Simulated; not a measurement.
**BNH (doublet): correlated methods under varied settings at distance B1–N2 = 4.209 Å**

What do other methods and options give for BNH (doublet) at this geometry, and how long do they take?

The runs use an electronic-structure code, Gaussian basis; the settings change from run to run.

24 further runs of the same task are left out: 5 for a known fault of the program, 16 that didn't finish, 3 set aside as unsound or not needed.

## (1) What is computed

The geometry derives from a PBE0/def2-TZVP stationary point (not a proven minimum). One bond is set to the value named and the two fragments are kept rigid.

3 atoms, charge 0, spin multiplicity 2.

Atoms are counted from 1 here; the program's logs count them from 0.

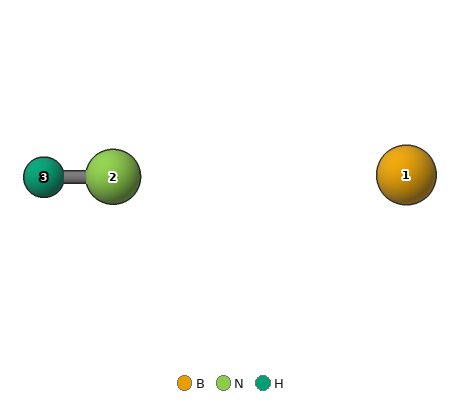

The structure; boron amber, nitrogen green, hydrogen teal; atoms are numbered from 1 in the order of the file.

## (2) CCSDT on UHF/6-31G

in.yaml reads:

```yaml
crystal:
  periodic: [false, false, false]
  atoms:
    - {symbol: B, position_ang: [0.000000, 0.000000, -3.136880]}
    - {symbol: N, position_ang: [0.000000, 0.000000, 1.072120]}
    - {symbol: H, position_ang: [0.000000, 0.000000, 2.064759]}
basis:
  gaussian: {orbitals: 6-31G}
magnetization: {spin_polarized: true, initial_magnetization: 1}
correlation: {method: ccsdt, electrons: outside_noble_gas}
output: {forces: true}
```

On the command line:

```
$ dft run in.yaml --threads 1 --pin off --events-out ev --progress --plain --max-ram 2393MiB
```

The program printed:

```text
Functional definition: HF
  name "HF"
  cite "Fock, Z. Phys. 61, 126 (1930) doi:10.1007/BF01340294"
  parent pbe
  exchange = exact_x
  correlation = 0
430 factors; integrals over basis functions are off by at most 1.5e-7 eV
mean field evaluation 1: about -2153.2562 eV, gradient 2.2e1 eV
mean field evaluation 2: about -2153.2564 eV, gradient 2.2e1 eV
mean field evaluation 4: about -2155.0213 eV, gradient 9.2e0 eV
mean field evaluation 8: about -2161.8773 eV, gradient 8.1e0 eV
mean field evaluation 16: about -2162.2707 eV, gradient 4.0e-6 eV
mean field evaluation 32: about -2161.5715 eV, gradient 1.1e1 eV
mean field evaluation 64: about -2162.2199 eV, gradient 1.8e-4 eV
mean field evaluation 96: about -2162.2673 eV, gradient 9.9e-2 eV
mean field evaluation 128: about -2161.1510 eV, gradient 7.2e-1 eV
mean field evaluation 160: about -2162.2673 eV, gradient 5.5e-1 eV
mean field evaluation 192: about -2162.2199 eV, gradient 3.4e-6 eV
mean field evaluation 224: about -2161.2074 eV, gradient 9.3e-4 eV
mean field evaluation 256: about -2161.2071 eV, gradient 7.1e-2 eV
mean field evaluation 288: about -2161.2069 eV, gradient 1.0e-1 eV
mean field evaluation 320: about -2159.3595 eV, gradient 1.4e-3 eV
mean field evaluation 352: about -2159.3429 eV, gradient 6.2e-1 eV
mean field evaluation 384: about -2159.3483 eV, gradient 7.0e-1 eV
mean field evaluation 416: about -2162.2706 eV, gradient 1.2e-2 eV
mean field evaluation 448: about -2161.2078 eV, gradient 6.6e-2 eV
mean field evaluation 480: about -2161.2074 eV, gradient 3.2e-3 eV
mean field evaluation 512: about -2161.1590 eV, gradient 2.1e-2 eV
mean field evaluation 544: about -2159.3484 eV, gradient 5.5e-1 eV
mean field evaluation 576: about -2159.3085 eV, gradient 1.4e-3 eV
mean field evaluation 608: about -2160.1338 eV, gradient 1.3e-3 eV
mean field evaluation 640: about -2158.4725 eV, gradient 1.1e-2 eV
mean field evaluation 672: about -2158.4689 eV, gradient 9.7e-4 eV
mean field evaluation 704: about -2162.2707 eV, gradient 4.9e-4 eV
mean field evaluation 736: about -2161.2074 eV, gradient 6.3e-3 eV
mean field evaluation 768: about -2161.1590 eV, gradient 1.6e-2 eV
mean field evaluation 800: about -2159.3533 eV, gradient 6.7e-3 eV
mean field evaluation 832: about -2162.2156 eV, gradient 8.4e-2 eV
mean field evaluation 864: about -2161.1590 eV, gradient 4.0e-2 eV
mean field evaluation 896: about -2162.2704 eV, gradient 7.2e-2 eV
mean field evaluation 928: about -2161.2074 eV, gradient 4.3e-4 eV
mean field evaluation 960: about -2159.3081 eV, gradient 2.0e-1 eV
mean field evaluation 992: about -2159.3533 eV, gradient 1.9e-3 eV
mean field evaluation 1024: about -2159.3631 eV, gradient 1.1e-1 eV
mean field evaluation 1056: about -2158.4688 eV, gradient 3.6e-2 eV
mean field -2162.27067393 eV, -79.4619816273 hartree, gradient 4.0e-6 eV, S^2 1.761748; 26 other end points of the search recorded, 0 dependent functions left out
determinant -2162.27067393 eV, -79.4619816273 hartree, with singles and doubles -2165.22983130 eV, -79.5707286546 hartree
determinant -2162.21986702 eV, -79.4601145077 hartree, with singles and doubles -2165.18181427 eV, -79.5689640614 hartree
determinant -2161.20740647 eV, -79.4229072688 hartree, with singles and doubles -2164.90440495 eV, -79.5587694568 hartree
determinant -2161.20728477 eV, -79.4229027962 hartree, with singles and doubles -2164.90592137 eV, -79.5588251843 hartree
determinant -2161.20725356 eV, -79.4229016496 hartree, with singles and doubles -2164.90645822 eV, -79.5588449132 hartree
determinant -2161.15900639 eV, -79.4211285985 hartree, with singles and doubles -2164.87748496 eV, -79.5577801655 hartree
determinant -2160.18404254 eV, -79.3852993380 hartree, with singles and doubles -2162.15267729 eV, -79.4576453306 hartree
determinant -2160.13383295 eV, -79.3834541697 hartree, with singles and doubles -2162.10269282 eV, -79.4558084353 hartree
determinant -2159.35954374 eV, -79.3549995659 hartree, with singles and doubles -2162.93968164 eV, -79.4865672071 hartree
determinant -2159.35330082 eV, -79.3547701431 hartree, with singles and doubles -2162.93427318 eV, -79.4863684497 hartree
determinant -2159.30848025 eV, -79.3531230173 hartree, with singles and doubles -2162.89537355 eV, -79.4849389146 hartree
determinant -2162.27067393 eV, -79.4619816273 hartree, with singles and doubles -2165.23012045 eV, -79.5707392810 hartree
determinant -2162.21986702 eV, -79.4601145077 hartree, with singles and doubles -2165.18215258 eV, -79.5689764943 hartree
determinant -2161.20740647 eV, -79.4229072688 hartree, with singles and doubles -2164.94109207 eV, -79.5601176837 hartree
determinant -2161.20728477 eV, -79.4229027962 hartree, with singles and doubles -2164.94102835 eV, -79.5601153420 hartree
determinant -2161.20725356 eV, -79.4229016496 hartree, with singles and doubles -2164.94101987 eV, -79.5601150305 hartree
determinant -2161.15900639 eV, -79.4211285985 hartree, with singles and doubles -2164.89443045 eV, -79.5584029008 hartree
2 core orbitals not correlated: weight in the atoms' cores, before any rotation towards them, 1.000 or more for the frozen orbitals, at most 0.000 for the correlated occupied ones
reference -2162.27067393 eV, -79.4619816273 hartree; 5, 4 occupied and 13, 14 virtual orbitals, 430 factors
second order -2.11319078 eV of doubles, -0.00000000 eV of singles
cycle   1  -2.61541121 eV  change   -5.0e-1 eV  update   6.9e-2
cycle   2  -2.97353708 eV  change   -3.6e-1 eV  update   3.4e-2
cycle   3  -2.98432099 eV  change   -1.1e-2 eV  update   6.0e-3
cycle   4  -2.98563284 eV  change   -1.3e-3 eV  update   2.1e-3
cycle   5  -2.98654182 eV  change   -9.1e-4 eV  update   1.1e-3
cycle   6  -2.98671805 eV  change   -1.8e-4 eV  update   6.1e-4
cycle   7  -2.98694654 eV  change   -2.3e-4 eV  update   3.6e-4
cycle   8  -2.98716871 eV  change   -2.2e-4 eV  update   2.1e-4
cycle   9  -2.98709091 eV  change    7.8e-5 eV  update   1.2e-4
cycle  10  -2.98700823 eV  change    8.3e-5 eV  update   8.1e-5
cycle  11  -2.98699587 eV  change    1.2e-5 eV  update   6.1e-5
cycle  12  -2.98700516 eV  change   -9.3e-6 eV  update   8.2e-5
cycle  13  -2.98702406 eV  change   -1.9e-5 eV  update   1.3e-4
cycle  14  -2.98702921 eV  change   -5.2e-6 eV  update   9.5e-5
cycle  15  -2.98702859 eV  change    6.2e-7 eV  update   5.4e-5
cycle  16  -2.98702668 eV  change    1.9e-6 eV  update   2.9e-5
cycle  17  -2.98702417 eV  change    2.5e-6 eV  update   1.5e-5
cycle  18  -2.98702368 eV  change    4.9e-7 eV  update   1.1e-5
cycle  19  -2.98702465 eV  change   -9.7e-7 eV  update   9.7e-6
cycle  20  -2.98702568 eV  change   -1.0e-6 eV  update   9.5e-6
cycle  21  -2.98702644 eV  change   -7.5e-7 eV  update   8.8e-6
cycle  22  -2.98702653 eV  change   -8.9e-8 eV  update   7.9e-6
cycle  23  -2.98702624 eV  change    2.9e-7 eV  update   7.2e-6
cycle  24  -2.98702552 eV  change    7.2e-7 eV  update   7.3e-6
cycle  25  -2.98702489 eV  change    6.3e-7 eV  update   6.9e-6
cycle  26  -2.98702539 eV  change   -5.0e-7 eV  update   6.9e-6
cycle  27  -2.98702661 eV  change   -1.2e-6 eV  update   8.3e-6
cycle  28  -2.98702771 eV  change   -1.1e-6 eV  update   1.0e-5
cycle  29  -2.98702793 eV  change   -2.2e-7 eV  update   1.2e-5
cycle  30  -2.98702598 eV  change    2.0e-6 eV  update   1.5e-5
cycle  31  -2.98702319 eV  change    2.8e-6 eV  update   3.0e-5
cycle  32  -2.98702339 eV  change   -2.0e-7 eV  update   5.2e-5
cycle  33  -2.98702604 eV  change   -2.7e-6 eV  update   6.6e-5
cycle  34  -2.98702925 eV  change   -3.2e-6 eV  update   7.2e-5
cycle  35  -2.98703077 eV  change   -1.5e-6 eV  update   7.5e-5
cycle  36  -2.98702986 eV  change    9.1e-7 eV  update   4.6e-5
cycle   1  -2.98702826 eV  update   9.1e-6
cycle   2  -2.98702820 eV  change    6.3e-8 eV  update   9.1e-6
cycle   3  -2.98702790 eV  change    3.0e-7 eV  update   7.0e-6
cycle   4  -2.98702785 eV  change    5.0e-8 eV  update   2.2e-6
cycle   5  -2.98702791 eV  change   -5.6e-8 eV  update   1.5e-6
cycle   6  -2.98702798 eV  change   -7.6e-8 eV  update   1.5e-6
cycle   7  -2.98702811 eV  change   -1.3e-7 eV  update   1.4e-6
cycle   8  -2.98702811 eV  change   5.3e-10 eV  update   1.5e-6
cycle   9  -2.98702805 eV  change    6.0e-8 eV  update   7.2e-7
cycle  10  -2.98702802 eV  change    3.2e-8 eV  update   6.0e-7
cycle  11  -2.98702801 eV  change    1.3e-8 eV  update   6.9e-7
cycle  12  -2.98702802 eV  change   -1.3e-8 eV  update   7.0e-7
cycle  13  -2.98702804 eV  change   -2.0e-8 eV  update   7.2e-7
cycle  14  -2.98702807 eV  change   -3.3e-8 eV  update   4.9e-7
cycle  15  -2.98702808 eV  change   -9.6e-9 eV  update   7.9e-7
cycle  16  -2.98702804 eV  change    4.3e-8 eV  update   9.6e-7
cycle  17  -2.98702800 eV  change    4.2e-8 eV  update   1.3e-6
cycle  18  -2.98702800 eV  change   -2.9e-9 eV  update   1.2e-6
cycle  19  -2.98702811 eV  change   -1.0e-7 eV  update   1.9e-6
cycle  20  -2.98702829 eV  change   -1.8e-7 eV  update   1.9e-6
cycle  21  -2.98702835 eV  change   -6.7e-8 eV  update   1.2e-6
cycle  22  -2.98702824 eV  change    1.1e-7 eV  update   9.6e-7
cycle  23  -2.98702809 eV  change    1.5e-7 eV  update   1.5e-6
cycle  24  -2.98702802 eV  change    7.3e-8 eV  update   2.7e-6
cycle  25  -2.98702806 eV  change   -4.5e-8 eV  update   4.1e-6
cycle  26  -2.98702815 eV  change   -8.7e-8 eV  update   1.7e-6
cycle  27  -2.98702819 eV  change   -4.2e-8 eV  update   1.3e-6
cycle  28  -2.98702819 eV  change  -4.4e-10 eV  update   1.3e-6
cycle  29  -2.98702817 eV  change    2.8e-8 eV  update   1.1e-6
cycle  30  -2.98702813 eV  change    4.0e-8 eV  update   4.5e-7
cycle  31  -2.98702814 eV  change   -1.3e-8 eV  update   6.3e-7
cycle  32  -2.98702816 eV  change   -2.2e-8 eV  update   9.4e-7
cycle  33  -2.98702818 eV  change   -2.0e-8 eV  update   9.4e-7
cycle  34  -2.98702818 eV  change   -3.6e-9 eV  update   6.6e-7
cycle  35  -2.98702818 eV  change    6.5e-9 eV  update   8.4e-7
cycle  36  -2.98702817 eV  change    7.0e-9 eV  update   3.4e-7
cycle  37  -2.98702817 eV  change    2.6e-9 eV  update   2.9e-7
cycle  38  -2.98702817 eV  change  -1.2e-10 eV  update   2.3e-7
cycle  39  -2.98702817 eV  change   -1.6e-9 eV  update   1.9e-7
cycle  40  -2.98702817 eV  change   -3.2e-9 eV  update   1.2e-7
cycle  41  -2.98702818 eV  change   -1.5e-9 eV  update   1.3e-7
cycle  42  -2.98702817 eV  change    1.6e-9 eV  update   6.0e-8
cycle  43  -2.98702817 eV  change    1.6e-9 eV  update   2.0e-7
cycle  44  -2.98702817 eV  change    2.3e-9 eV  update   2.3e-7
cycle  45  -2.98702817 eV  change    1.6e-9 eV  update   4.7e-7
cycle  46  -2.98702817 eV  change    1.3e-9 eV  update   4.8e-7
cycle  47  -2.98702817 eV  change   -1.2e-9 eV  update   3.2e-7
cycle  48  -2.98702817 eV  change   -3.8e-9 eV  update   3.6e-7
cycle  49  -2.98702818 eV  change   -6.9e-9 eV  update   8.7e-7
cycle  50  -2.98702818 eV  change   -6.1e-9 eV  update   7.3e-7
cycle  51  -2.98702819 eV  change   -3.1e-9 eV  update   2.8e-7
cycle  52  -2.98702819 eV  change    1.1e-9 eV  update   4.0e-7
cycle  53  -2.98702819 eV  change    1.3e-9 eV  update   4.8e-7
cycle  54  -2.98702818 eV  change    2.2e-9 eV  update   5.9e-7
cycle  55  -2.98702818 eV  change    1.2e-9 eV  update   6.5e-7
cycle  56  -2.98702818 eV  change   7.9e-10 eV  update   3.7e-7
cycle  57  -2.98702818 eV  change  -3.1e-10 eV  update   7.8e-8
cycle  58  -2.98702818 eV  change   -1.0e-9 eV  update   1.1e-7
cycle  59  -2.98702818 eV  change  -8.6e-10 eV  update   1.7e-7
cycle  60  -2.98702818 eV  change  -7.2e-10 eV  update   9.3e-8
cycle  61  -2.98702818 eV  change  -3.0e-10 eV  update   4.4e-8
cycle  62  -2.98702818 eV  change  -5.2e-11 eV  update   3.1e-8
cycle  63  -2.98702818 eV  change   1.6e-10 eV  update   4.5e-8
cycle  64  -2.98702818 eV  change   2.2e-10 eV  update   6.3e-8
cycle  65  -2.98702818 eV  change   1.5e-10 eV  update   5.5e-8
cycle  66  -2.98702818 eV  change   1.1e-10 eV  update   2.1e-8
the calculation of the forces begins
Total energy: -2165.25770212 eV, -79.5717528884 hartree
Atom 0 at     0.000000     0.000000    -3.136880 Å, force    -0.000000     0.000000     0.033575 eV/Å
Atom 1 at     0.000000     0.000000     1.072120 Å, force     0.000000    -0.000000    -2.910401 eV/Å
Atom 2 at     0.000000     0.000000     2.064759 Å, force    -0.000000     0.000000     2.876826 eV/Å
Dipole moment:    -0.000000    -0.000000     0.420846 e Å
```

Run time: 17 s. Hardware: 1 thread of Arm Neoverse V2, shared host.

From the report: ⟨S²⟩ of the determinant 1.762 (pure doublet: 0.75); correlation -2.9870 eV; T1 0.006; largest double amplitude 0.15. The determinant is far from a pure spin state, so its energy mixes those of several spin states (harmless only where they are near-degenerate, as at dissociation).

## (3) MP2 on UHF/6-31G*

Changes to in.yaml since step 2:

```diff
@@ -7,5 +7,6 @@
 basis:
-  gaussian: {orbitals: 6-31G}
+  gaussian: {orbitals: "6-31G*"}
 magnetization: {spin_polarized: true, initial_magnetization: 1}
-correlation: {method: ccsdt, electrons: outside_noble_gas}
+hamiltonian: {pseudopotentials: {relativity: scalar}}
+correlation: {method: mp2, electrons: valence}
 output: {forces: true}
```

Same command.

The program printed:

```text
Functional definition: HF
  name "HF"
  cite "Fock, Z. Phys. 61, 126 (1930) doi:10.1007/BF01340294"
  parent pbe
  exchange = exact_x
  correlation = 0
307 factors; integrals over basis functions are off by at most 8.4e-4 eV
mean field evaluation 1: about -2154.5270 eV, gradient 2.2e1 eV
mean field evaluation 2: about -2154.5271 eV, gradient 2.2e1 eV
mean field evaluation 4: about -2156.2116 eV, gradient 1.0e1 eV
mean field evaluation 8: about -2162.9602 eV, gradient 1.1e1 eV
mean field evaluation 16: about -2163.7277 eV, gradient 3.3e-6 eV
mean field evaluation 32: about -2163.7277 eV, gradient 5.5e-6 eV
mean field evaluation 64: about -2163.7142 eV, gradient 2.0e-1 eV
mean field evaluation 96: about -2163.6729 eV, gradient 6.2e-1 eV
mean field evaluation 128: about -2162.8208 eV, gradient 8.1e-3 eV
mean field evaluation 160: about -2161.5368 eV, gradient 1.4e0 eV
mean field evaluation 192: about -2163.7277 eV, gradient 1.0e-2 eV
mean field -2163.72774809 eV, -79.5155281151 hartree, gradient 3.3e-6 eV, S^2 1.766898; 19 other end points of the search recorded, 0 dependent functions left out
2 core orbitals not correlated: weight in the atoms' cores, before any rotation towards them, 1.000 or more for the frozen orbitals, at most 0.000 for the correlated occupied ones
reference -2163.72774809 eV, -79.5155281151 hartree; 5, 4 occupied and 25, 26 virtual orbitals, 307 factors
second order -3.68037939 eV of doubles, -0.00000000 eV of singles
the calculation of the forces begins
Total energy: -2167.40812748 eV, -79.6507795630 hartree
Relativity: scalar
Atom 0 at     0.000000     0.000000    -3.136880 Å, force    -0.000000    -0.000000     0.028309 eV/Å
Atom 1 at     0.000000     0.000000     1.072120 Å, force     0.000000     0.000000    -2.153834 eV/Å
Atom 2 at     0.000000     0.000000     2.064759 Å, force     0.000000    -0.000000     2.125525 eV/Å
Dipole moment:     0.000000     0.000000     0.382982 e Å
```

Run time: 0.6 s. Hardware: 1 thread of Arm Neoverse V2, shared host.

From the report: ⟨S²⟩ of the determinant 1.767 (pure doublet: 0.75). The determinant is far from a pure spin state, so its energy mixes those of several spin states (harmless only where they are near-degenerate, as at dissociation).

## (4) CASSCF(3,6)/cc-pVDZ

in.yaml reads:

```yaml
crystal:
  periodic: [false, false, false]
  atoms:
    - {symbol: B, position_ang: [0.000000, 0.000000, -3.136880]}
    - {symbol: N, position_ang: [0.000000, 0.000000, 1.072120]}
    - {symbol: H, position_ang: [0.000000, 0.000000, 2.064759]}
basis:
  gaussian: {orbitals: cc-pVDZ}
magnetization: {spin_polarized: false, initial_magnetization: 1}
correlation: {active_space: {window: {electrons: 3, orbitals: 6}, states: [{multiplicity: 2, weights: [1, 1]}], root: 0}}
accuracy: high
```

The command is unchanged.

The program printed:

```text
Functional definition: HF
  name "HF"
  cite "Fock, Z. Phys. 61, 126 (1930) doi:10.1007/BF01340294"
  parent pbe
  exchange = exact_x
  correlation = 0
585 factors; integrals over basis functions are off by at most 4.6e-9 eV
mean field evaluation 1: about -2153.7102 eV, gradient 2.9e1 eV
mean field evaluation 2: about -2153.7103 eV, gradient 2.9e1 eV
mean field evaluation 4: about -2159.2896 eV, gradient 1.7e1 eV
mean field evaluation 8: about -2160.1558 eV, gradient 9.7e-2 eV
mean field evaluation 16: about -2158.8897 eV, gradient 2.0e1 eV
mean field evaluation 32: about -2160.1557 eV, gradient 1.0e-6 eV
mean field evaluation 64: about -2160.1074 eV, gradient 1.0e-1 eV
mean field evaluation 96: about -2160.1557 eV, gradient 1.7e-2 eV
mean field evaluation 128: about -2160.1487 eV, gradient 6.0e-9 eV
mean field evaluation 160: about -2160.1487 eV, gradient 5.9e-7 eV
mean field -2160.15574113 eV, -79.3842592803 hartree, gradient 2.5e-8 eV, S^2 0.750000; 16 other end points of the search recorded, 0 dependent functions left out
reference -2160.15574113 eV, -79.3842592803 hartree; 7, 6 occupied and 26, 27 virtual orbitals, 585 factors
state -2163.03218564 eV, -79.4899666665 hartree
state -2163.03218564 eV, -79.4899666665 hartree
Total energy: -2163.03218564 eV, -79.4899666665 hartree
```

Run time: 3.7 s. Hardware: 1 thread of Arm Neoverse V2, shared host.

From the report: 90 determinants; active occupations (of the averaged states) 1.00, 1.00, 0.50, 0.50, 0.00, 0.00.

(Part 1 of 2 ends here.)
